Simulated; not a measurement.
Run report: Ga8SiAs8H11, geometry relaxation (part 1 of 5)

The run: geometry relaxation of Ga8SiAs8H11 (slab, 28 atoms in the cell). Method and program: DFT PBE+D3(BJ), scalar-relativistic, plane waves, PAW, spin-polarised.

The structure derives from an entry of the Crystallography Open Database. The input holds or restrains some coordinates. Forces given for the steps count only the free coordinates. It belongs to a series of runs on one base structure; here: 1 SiH3 a cell, anchor, over a top H site. Figures and captions count atoms from 1; the log counts them from 0 in places.

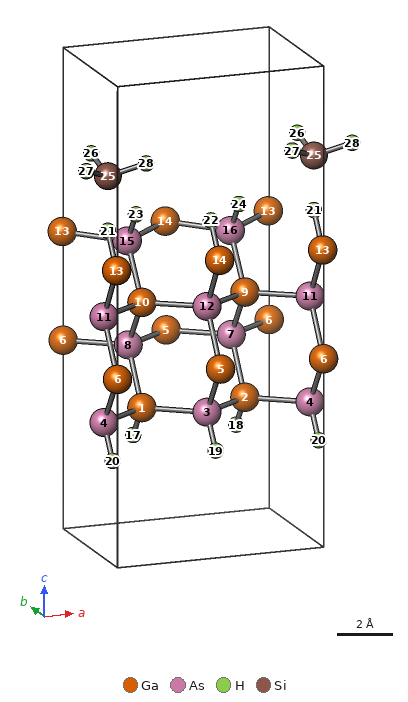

Fig. 1: The starting structure (ball-and-stick view of the cell of the calculation, with the vacuum cut short, seen slightly off an axis; atoms are numbered from 1 in the order of the input). An atom can appear more than once, as a periodic image.

## Input
```yaml
crystal:
  lattice:
    - [8.026711935, 0.0, 0.0]
    - [0.0, 5.6757424398, 0.0]
    - [0.0, 0.0, 27.0607833656]
  atoms:
    - { symbol: Ga, position: [0.25, 0.5, 0.3423984286] }
    - { symbol: Ga, position: [0.75, 0.5, 0.3423984286] }
    - { symbol: As, position: [0.5, 0.25, 0.3423984286] }
    - { symbol: As, position: [0.0, 0.25, 0.3423984286] }
    - { symbol: Ga, position: [0.5, 0.0, 0.4165528962] }
    - { symbol: Ga, position: [0.0, 0.0, 0.4165528962] }
    - { symbol: As, position: [0.75, 0.75, 0.4165528962] }
    - { symbol: As, position: [0.25, 0.75, 0.4165528962] }
    - { symbol: Ga, position: [0.75, 0.4986944956, 0.4897704254] }
    - { symbol: Ga, position: [0.25, 0.4986944956, 0.4897704254] }
    - { symbol: As, position: [0.0, 0.2486248588, 0.4906635967] }
    - { symbol: As, position: [0.5, 0.2486248588, 0.4906635967] }
    - { symbol: Ga, position: [0.0, 0.0165284824, 0.5679221236] }
    - { symbol: Ga, position: [0.5, 0.0165284824, 0.5679221236] }
    - { symbol: As, position: [0.25, 0.7657397465, 0.5613261847] }
    - { symbol: As, position: [0.75, 0.7657397465, 0.5613261847] }
    - { symbol: H, position: [0.25, 0.6617848712, 0.2951439566] }
    - { symbol: H, position: [0.75, 0.6617848712, 0.2951439566] }
    - { symbol: H, position: [0.5, 0.0908522635, 0.2973747396] }
    - { symbol: H, position: [0.0, 0.0908522635, 0.2973747396] }
    - { symbol: H, position: [0.0, 0.1773851572, 0.6149238468] }
    - { symbol: H, position: [0.5, 0.1773851572, 0.6149238468] }
    - { symbol: H, position: [0.25, 0.6092491191, 0.6070024356] }
    - { symbol: H, position: [0.75, 0.6092491191, 0.6070024356] }
    - { symbol: Si, position: [0.0, 0.1773851572, 0.6914183064], spin: 1.0 }
    - { symbol: H, position: [-0.0160776032, 0.4230238713, 0.710250356] }
    - { symbol: H, position: [-0.142383576, 0.034874838, 0.710250356] }
    - { symbol: H, position: [0.1584611793, 0.0742567622, 0.710250356] }
basis:
  ecutwfc: 420
kpoints:
  mp_grid: { grid: [2, 3, 1] }
hamiltonian:
  xc: pbe
  dispersion: d3bj
scf:
  occupations: { method: gaussian, width: 0.05 }
output:
  forces: true
  eigenvalues: true
  populations: true
  write_density: true
  write_potential: true
  elf: true
  volumetric_format: npy
magnetization:
  spin_polarized: true
relax:
  adjacent_minimum: "off"
  f_tol: 0.04
  max_steps: 100
  constraints: [{ sites: [0, 1, 2, 3, 4, 5, 6, 7] }]
efield:
  axis: 3
  dipole_correction: true
  ramp_width: 0.04
```

Command:
```bash
dft run input.yaml --threads 8 --pin off --max-ram 20480MiB --backend cpu --events-out ev --progress --plain --runs-dir out
```

## Output
```
Engine: dft, x86_64-unknown-linux-gnu
Pseudopotentials: kind: paw
Pseudopotential: Ga, paw, valence charge 13, recommended cutoff 420 eV (normal), Ga.paw
Pseudopotential: As, paw, valence charge 15, recommended cutoff 420 eV (normal), As.paw
Pseudopotential: H, paw, valence charge 1, recommended cutoff 420 eV (normal), H.paw
Pseudopotential: Si, paw, valence charge 4, recommended cutoff 420 eV (normal), Si.paw
Functional definition: PBE
  parameter kappa = 0.804
  parameter beta = 0.06672455060314922
  exchange = pbe_x(kappa = kappa, mu = beta*pi^2/3)
  correlation = pbe_c(beta = beta)
Crystal: 28 atoms, lattice volume = 1232.823 Å³
Basis set: ecut = 420 eV, 24203 PW (Γ), exchange–correlation on 108×80×384 points (8 copies of the dense FFT grid, shifted against one another)
Bands: 148, of which v1, the nominal top of the filled ones, is band 120 counted from 1 (119 counted from 0)
Symmetry: 1 space group operations
k-points: 4 of 6 (time reversal used)
Non-local potential: Ga, projectors of the file, l = 0: 2, l = 1: 2, l = 2: 3, l = 3: 1
Non-local potential: As, projectors of the file, l = 0: 2, l = 1: 2, l = 2: 3, l = 3: 1
Non-local potential: H, projectors of the file, l = 0: 2, l = 1: 1
Non-local potential: Si, projectors of the file, l = 0: 2, l = 1: 2, l = 2: 2
PAW form: soft (Blöchl's): semilocal exchange-correlation on the pseudo side does not see the compensation charge
PAW one-centre angular grid: Ga, 590 points (default); XC on 64 Gauss nodes
PAW one-centre angular grid: As, 590 points (default); XC on 64 Gauss nodes
PAW one-centre angular grid: H, 110 points (default); XC on 64 Gauss nodes
PAW one-centre angular grid: Si, 110 points (default); XC on 64 Gauss nodes
Initial density: superposition of atomic densities (neutral atoms: chi_scale 0, normalization atom)
Starting moments: Σ|m| = 1 μB on 1 of 28 sites
Initial wavefunctions: pseudopotential atomic-orbital guess
Functional: x = pbe(κ = 0.804, μ = 0.2195149727645171), c = pbe(β = 0.06672455060314922)
SCF iter   1: F=—  HF=-69932.707590 eV  |F-HF|=—  |Δ(HF+E_count)|=         —  Δρ=1.70e-2 (↑1.65e-2 ↓1.70e-2)  dr2=1.30e1  dr2_m=5.46e-2  M=1.000 μB ∫|m|=1.050 μB  β_m=0.30  ethr=3.10e-3  p=0.000 e·Å  D=1.16e-7 V/Å  ΔV_dip=-0.00 eV  dr2_dipole=4.03e-4  V_vac-E_F(+/−)=5.51/5.51 eV  ⟨swp⟩=7.1  Hψ=4919  notcnv=0  defer=33
efield: sawtooth ramp at fractional position 0.9827 (placed from the atoms, in the widest stretch of the axis that holds none; the zero of the levels goes with the place), width 0.0400; the density the first Hamiltonian is built on has a dipole p = 0.000 e·Å; the dipole correction subtracts the counter field D = 1.16e-7 V/Å, which shifts the + side's vacuum level by -0.00 eV against the − side's; the planar-averaged density in the ramp window peaks in size at 9.7e-7 e/Å³
preconditioner: auto → Resta (q_TF=auto, 2.076 Å⁻¹)  ε∞=2.0  [insulator: Δε(μ)=0.322 eV  Ē_g=13.677 eV  σ=0.050 eV  W_gap=1.00  n_scr=182 (ndim 8)  ℏωp=13.3 eV  f_vac=0.557  D(μ)=0.00/eV (n_scr^D=0)  ε∞_Penn≈2.0  vacuum switching on, ρ_ref=1.4e-2 e/Å³]
spin=Collinear: Resta preconditioning applied to the charge; magnetization (m = ρ↑ − ρ↓) channel mixes plain (no charge-response kernel on spin).
SCF iter   2: F=—  HF=-69930.431431 eV  |F-HF|=—  |Δ(HF+E_count)|=    2.28e0  Δρ=1.15e-2 (↑1.10e-2 ↓1.15e-2)  dr2=5.63e0  dr2_m=2.93e-2  M=1.000 μB ∫|m|=1.054 μB  β_m=0.30  ethr=3.10e-3  p=-0.033 e·Å  D=-4.82e-3 V/Å  ΔV_dip=0.13 eV  dr2_dipole=1.75e-4  V_vac-E_F(+/−)=5.26/5.13 eV  ⟨swp⟩=2.0  Hψ=1505  notcnv=0  defer=170  κ⁻¹=1.0e0(r=1)
SCF iter   3: F=—  HF=-69928.930737 eV  |F-HF|=—  |Δ(HF+E_count)|=    1.50e0  Δρ=3.11e-3 (↑2.88e-3 ↓3.11e-3)  dr2=3.78e-1  dr2_m=1.60e-2  M=1.000 μB ∫|m|=1.062 μB  β_m=0.30  ethr=2.36e-3  p=-0.026 e·Å  D=-3.75e-3 V/Å  ΔV_dip=0.10 eV  dr2_dipole=9.35e-4  V_vac-E_F(+/−)=4.47/4.37 eV  ⟨swp⟩=2.5  Hψ=1378  notcnv=0  defer=170  κ⁻¹=3.2e-2(r=2)
SCF iter   4: F=—  HF=-69928.906109 eV  |F-HF|=—  |Δ(HF+E_count)|=   2.46e-2  Δρ=1.47e-3 (↑1.45e-3 ↓1.47e-3)  dr2=6.20e-2  dr2_m=8.81e-3  M=1.000 μB ∫|m|=1.068 μB  β_m=0.30  ethr=1.58e-4  p=-0.048 e·Å  D=-7.03e-3 V/Å  ΔV_dip=0.19 eV  dr2_dipole=1.77e-3  V_vac-E_F(+/−)=4.18/3.99 eV  ⟨swp⟩=2.0  Hψ=1661  notcnv=0  defer=170  κ⁻¹=8.3e-3(r=3)
SCF iter   5: F=—  HF=-69928.923095 eV  |F-HF|=—  |Δ(HF+E_count)|=   1.70e-2  Δρ=9.37e-4 (↑9.37e-4 ↓8.74e-4)  dr2=1.55e-2  dr2_m=4.95e-3  M=1.000 μB ∫|m|=1.072 μB  β_m=0.30  ethr=2.59e-5  p=-0.017 e·Å  D=-2.49e-3 V/Å  ΔV_dip=0.07 eV  dr2_dipole=1.43e-3  V_vac-E_F(+/−)=4.06/4.00 eV  ⟨swp⟩=2.0  Hψ=1322  notcnv=0  defer=170  κ⁻¹=4.8e-3(r=4)
SCF iter   6: F=—  HF=-69928.933935 eV  |F-HF|=—  |Δ(HF+E_count)|=   1.08e-2  Δρ=6.18e-4 (↑6.18e-4 ↓5.45e-4)  dr2=2.98e-3  dr2_m=2.79e-3  M=1.000 μB ∫|m|=1.078 μB  β_m=1.20  ethr=6.48e-6  p=-0.035 e·Å  D=-5.13e-3 V/Å  ΔV_dip=0.14 eV  dr2_dipole=1.77e-6  V_vac-E_F(+/−)=4.04/3.90 eV  ⟨swp⟩=2.0  Hψ=1433  notcnv=0  defer=170
Mixer restart at iter 6: flushing history
spin-set hold released at iteration 6 (site moments contracting): the magnetisation degrees of freedom join the quasi-Newton model from the next iteration; the mixer history was flushed
SCF iter   7: F=—  HF=-69928.942702 eV  |F-HF|=—  |Δ(HF+E_count)|=   8.77e-3  Δρ=2.36e-4 (↑2.35e-4 ↓2.36e-4)  dr2=1.56e-3  dr2_m=6.34e-5  M=1.000 μB ∫|m|=1.097 μB  β_m=0.33  ethr=1.25e-6  p=-0.035 e·Å  D=-5.14e-3 V/Å  ΔV_dip=0.14 eV  dr2_dipole=9.47e-6  V_vac-E_F(+/−)=4.05/3.91 eV  ⟨swp⟩=3.0  Hψ=1755  notcnv=0  defer=170
density mixer auto → msr1: gapped (density of states about μ 0.12 of a free-electron gas's, 182 screened modes)
SCF iter   8: F=—  HF=-69928.943409 eV  |F-HF|=—  |Δ(HF+E_count)|=   7.06e-4  Δρ=1.78e-4 (↑1.60e-4 ↓1.78e-4)  dr2=7.01e-4  dr2_m=8.75e-5  M=1.000 μB ∫|m|=1.101 μB  β_m=0.67  ethr=6.53e-7  p=-0.038 e·Å  D=-5.62e-3 V/Å  ΔV_dip=0.15 eV  dr2_dipole=4.60e-6  V_vac-E_F(+/−)=4.05/3.90 eV  ⟨swp⟩=2.0  Hψ=1341  notcnv=0  defer=170
SCF iter   9: F=—  HF=-69928.944633 eV  |F-HF|=—  |Δ(HF+E_count)|=   1.22e-3  Δρ=5.36e-5 (↑5.36e-5 ↓5.08e-5)  dr2=1.66e-3  dr2_m=3.69e-6  M=1.000 μB ∫|m|=1.099 μB  β_m=0.48  ethr=2.93e-7  p=-0.028 e·Å  D=-4.09e-3 V/Å  ΔV_dip=0.11 eV  dr2_dipole=7.58e-4  V_vac-E_F(+/−)=4.05/3.94 eV  ⟨swp⟩=2.0  Hψ=1329  notcnv=0  defer=170  recentre
SCF iter  10: F=—  HF=-69928.944433 eV  |F-HF|=—  |Δ(HF+E_count)|=   2.00e-4  Δρ=1.41e-5 (↑1.39e-5 ↓1.41e-5)  dr2=1.27e-5  dr2_m=2.48e-7  M=1.000 μB ∫|m|=1.098 μB  β_m=0.62  ethr=2.93e-7  p=-0.039 e·Å  D=-5.79e-3 V/Å  ΔV_dip=0.16 eV  dr2_dipole=6.90e-7  V_vac-E_F(+/−)=4.06/3.90 eV  ⟨swp⟩=1.9  Hψ=1336  notcnv=0  defer=170
SCF iter  11: F=-69928.944450 eV  HF=-69928.944451 eV  |F-HF|=6.53e-7  |Δ(HF+E_count)|=   1.78e-5  Δρ=5.92e-6 (↑5.58e-6 ↓5.92e-6)  dr2=3.02e-6  dr2_m=3.64e-8  M=1.000 μB ∫|m|=1.098 μB  ethr=5.32e-9  p=-0.039 e·Å  D=-5.71e-3 V/Å  ΔV_dip=0.15 eV  dr2_dipole=6.38e-9  V_vac-E_F(+/−)=4.06/3.90 eV  ⟨swp⟩=19.5  Hψ=11649  notcnv=0
SCF 1 converged in 11 iterations: F = -69928.944450 eV  dr2 = 3.02e-6
  greatest PAW one-centre occupation: 0.999 electrons in one spin orbital (limit 2), on the As atom at site 14 (counted from 0), in its partial waves of l = 2
relax step   1: F+E_penalty+E_count = -69928.94445002 eV  Δ(F+E_penalty+E_count) = +0.000e0 eV  max|allowed force component| = 1.267e0 eV/Å  Δτ_max = 0.0000 Å  (11 SCF iters, dr2 threshold 4.00e-5 eV, accepted)
Initial density: handed on by an earlier stage of this run
Starting moments: Σ|m| = 1 μB on 1 of 28 sites; this step starts from the density that it was given
Initial wavefunctions: those handed on with the density
iter 1 solved again at ethr=4.25e-5 eV; its pass at ethr=3.10e-3 eV (dr2=1.01e-1 eV) is discarded
SCF iter   1: F=—  HF=-69929.125239 eV  |F-HF|=—  |Δ(HF+E_count)|=         —  Δρ=1.70e-3 (↑1.70e-3 ↓1.70e-3)  dr2=1.02e-1  dr2_m=3.02e-3  M=1.000 μB ∫|m|=1.111 μB  β_m=1.20  ethr=4.25e-5  p=-0.039 e·Å  D=-5.71e-3 V/Å  ΔV_dip=0.15 eV  dr2_dipole=1.92e-3  V_vac-E_F(+/−)=3.99/3.84 eV  ⟨swp⟩=1.5  Hψ=3356  notcnv=0  defer=170
efield: sawtooth ramp at fractional position 0.9827 (handed on by an earlier solve), width 0.0400; the density the first Hamiltonian is built on has a dipole p = -0.039 e·Å; the dipole correction subtracts the counter field D = -5.71e-3 V/Å, which shifts the + side's vacuum level by +0.15 eV against the − side's; the planar-averaged density in the ramp window peaks in size at 3.7e-7 e/Å³
preconditioner: auto → Resta (q_TF=auto, 2.076 Å⁻¹)  ε∞=1.9  [insulator: Δε(μ)=0.411 eV  Ē_g=13.888 eV  σ=0.050 eV  W_gap=1.00  n_scr=182 (ndim 8)  ℏωp=13.3 eV  f_vac=0.591  D(μ)=0.00/eV (n_scr^D=0)  ε∞_Penn≈1.9  vacuum switching on, ρ_ref=1.4e-2 e/Å³]
spin=Collinear: Resta preconditioning applied to the charge; magnetization (m = ρ↑ − ρ↓) channel mixes plain (no charge-response kernel on spin).
SCF iter   2: F=—  HF=-69929.119019 eV  |F-HF|=—  |Δ(HF+E_count)|=   6.22e-3  Δρ=1.15e-3 (↑1.12e-3 ↓1.15e-3)  dr2=4.66e-2  dr2_m=7.88e-5  M=1.000 μB ∫|m|=1.111 μB  β_m=1.20  ethr=4.25e-5  p=-0.004 e·Å  D=-6.25e-4 V/Å  ΔV_dip=0.02 eV  dr2_dipole=3.18e-5  V_vac-E_F(+/−)=3.91/3.90 eV  ⟨swp⟩=2.1  Hψ=1293  notcnv=0  defer=170  κ⁻¹=1.0e0(r=1)
density mixer auto → broyden: gapped, where msr1 would fit the directions that read negative (density of states about μ 0.14 of a free-electron gas's, 182 screened modes)
SCF iter   3: F=—  HF=-69929.110190 eV  |F-HF|=—  |Δ(HF+E_count)|=   8.83e-3  Δρ=4.52e-4 (↑4.52e-4 ↓4.39e-4)  dr2=7.59e-3  dr2_m=7.54e-5  M=1.000 μB ∫|m|=1.110 μB  β_m=1.20  ethr=1.95e-5  p=-0.005 e·Å  D=-7.91e-4 V/Å  ΔV_dip=0.02 eV  dr2_dipole=6.19e-4  V_vac-E_F(+/−)=3.88/3.86 eV  ⟨swp⟩=2.0  Hψ=1447  notcnv=0  defer=170  κ⁻¹=3.4e-1(r=2)
SCF iter   4: F=—  HF=-69929.109555 eV  |F-HF|=—  |Δ(HF+E_count)|=   6.34e-4  Δρ=1.71e-4 (↑1.68e-4 ↓1.71e-4)  dr2=1.09e-3  dr2_m=1.30e-5  M=1.000 μB ∫|m|=1.110 μB  β_m=1.20  ethr=3.18e-6  p=0.009 e·Å  D=1.35e-3 V/Å  ΔV_dip=-0.04 eV  dr2_dipole=8.28e-5  V_vac-E_F(+/−)=3.86/3.90 eV  ⟨swp⟩=2.0  Hψ=1348  notcnv=0  defer=170  κ⁻¹=4.9e-2(r=3)
SCF iter   5: F=—  HF=-69929.109576 eV  |F-HF|=—  |Δ(HF+E_count)|=   2.09e-5  Δρ=8.28e-5 (↑8.28e-5 ↓8.00e-5)  dr2=2.91e-4  dr2_m=1.32e-6  M=1.000 μB ∫|m|=1.110 μB  β_m=1.20  ethr=4.54e-7  p=0.002 e·Å  D=3.64e-4 V/Å  ΔV_dip=-0.01 eV  dr2_dipole=2.38e-6  V_vac-E_F(+/−)=3.88/3.89 eV  ⟨swp⟩=2.0  Hψ=1349  notcnv=0  defer=170  κ⁻¹=6.4e-3(r=4)
iter 6 did not close the SCF: its close was put off for a magnetic moment that had not settled (scf_convergence_deferred on its scf_iter line)
SCF iter   6: F=-69929.109592 eV  HF=-69929.109589 eV  |F-HF|=2.25e-6  |Δ(HF+E_count)|=   1.29e-5  Δρ=2.77e-5 (↑2.70e-5 ↓2.77e-5)  dr2=3.37e-5  dr2_m=7.29e-7  M=1.000 μB ∫|m|=1.110 μB  β_m=1.20  ethr=4.18e-8  p=0.002 e·Å  D=2.67e-4 V/Å  ΔV_dip=-0.01 eV  dr2_dipole=8.41e-7  V_vac-E_F(+/−)=3.88/3.89 eV  ⟨swp⟩=17.1  Hψ=10435  notcnv=0  κ⁻¹=1.2e-3(r=5)
SCF iter   7: F=-69929.109599 eV  HF=-69929.109596 eV  |F-HF|=2.33e-6  |Δ(HF+E_count)|=   6.95e-6  Δρ=1.18e-5 (↑1.18e-5 ↓1.17e-5)  dr2=6.34e-6  dr2_m=5.71e-8  M=1.000 μB ∫|m|=1.110 μB  ethr=1.41e-8  p=0.001 e·Å  D=1.57e-4 V/Å  ΔV_dip=-0.00 eV  dr2_dipole=2.16e-8  V_vac-E_F(+/−)=3.88/3.89 eV  ⟨swp⟩=11.0  Hψ=8621  notcnv=0
SCF 2 converged in 7 iterations: F = -69929.109599 eV  dr2 = 6.34e-6
[... from here on the iterations of each SCF are left out, up to the last one ...]
relax step   2: F+E_penalty+E_count = -69929.10959856 eV  Δ(F+E_penalty+E_count) = -1.651e-1 eV  max|allowed force component| = 1.107e0 eV/Å  Δτ_max = 0.1941 Å  (7 SCF iters, dr2 threshold 1.00e-4 eV, accepted)
[... from here on the SCF iterations and repeated set-up lines of each step are left out, up to the last step ...]
SCF 3 converged in 7 iterations: F = -69929.279298 eV  dr2 = 8.67e-6
relax step   3: F+E_penalty+E_count = -69929.27929763 eV  Δ(F+E_penalty+E_count) = -1.697e-1 eV  max|allowed force component| = 8.691e-1 eV/Å  Δτ_max = 0.1947 Å  (7 SCF iters, dr2 threshold 7.66e-5 eV, accepted)
SCF 4 converged in 7 iterations: F = -69929.382138 eV  dr2 = 8.85e-6
relax step   4: F+E_penalty+E_count = -69929.38213819 eV  Δ(F+E_penalty+E_count) = -1.028e-1 eV  max|allowed force component| = 1.224e0 eV/Å  Δτ_max = 0.1948 Å  (7 SCF iters, dr2 threshold 1.00e-4 eV, accepted)
SCF 5 converged in 7 iterations: F = -69929.509114 eV  dr2 = 1.76e-5
relax step   5: F+E_penalty+E_count = -69929.50911383 eV  Δ(F+E_penalty+E_count) = -1.270e-1 eV  max|allowed force component| = 2.901e-1 eV/Å  Δτ_max = 0.1943 Å  (7 SCF iters, dr2 threshold 1.00e-4 eV, accepted)
SCF 6 converged in 10 iterations: F = -69929.556213 eV  dr2 = 3.27e-8
relax step   6: F+E_penalty+E_count = -69929.55621299 eV  Δ(F+E_penalty+E_count) = -4.710e-2 eV  max|allowed force component| = 7.429e-2 eV/Å  Δτ_max = 0.2000 Å  (10 SCF iters, dr2 threshold 5.26e-6 eV, accepted)
SCF 7 converged in 11 iterations: F = -69929.579292 eV  dr2 = 5.81e-9
relax step   7: F+E_penalty+E_count = -69929.57929171 eV  Δ(F+E_penalty+E_count) = -2.308e-2 eV  max|allowed force component| = 5.627e-2 eV/Å  Δτ_max = 0.2000 Å  (11 SCF iters, accepted)
SCF 8 converged in 11 iterations: F = -69929.592571 eV  dr2 = 4.93e-9
relax step   8: F+E_penalty+E_count = -69929.59257143 eV  Δ(F+E_penalty+E_count) = -1.328e-2 eV  max|allowed force component| = 6.537e-2 eV/Å  Δτ_max = 0.2000 Å  (11 SCF iters, accepted)
SCF 9 converged in 9 iterations: F = -69929.603173 eV  dr2 = 8.47e-8
relax step   9: F+E_penalty+E_count = -69929.60317285 eV  Δ(F+E_penalty+E_count) = -1.060e-2 eV  max|allowed force component| = 1.237e-1 eV/Å  Δτ_max = 0.1908 Å  (9 SCF iters, dr2 threshold 2.45e-6 eV, accepted)
SCF 10 converged in 7 iterations: F = -69929.612549 eV  dr2 = 4.29e-6
```

Timing: the PBE+D3(BJ) relaxation behind this (28 atoms in its input) took 13 min of wall time on 8 threads of AMD EPYC 7R43 (Zen 3), with a peak memory of 5.1 GiB. The host was shared with other jobs. The program was a development build.
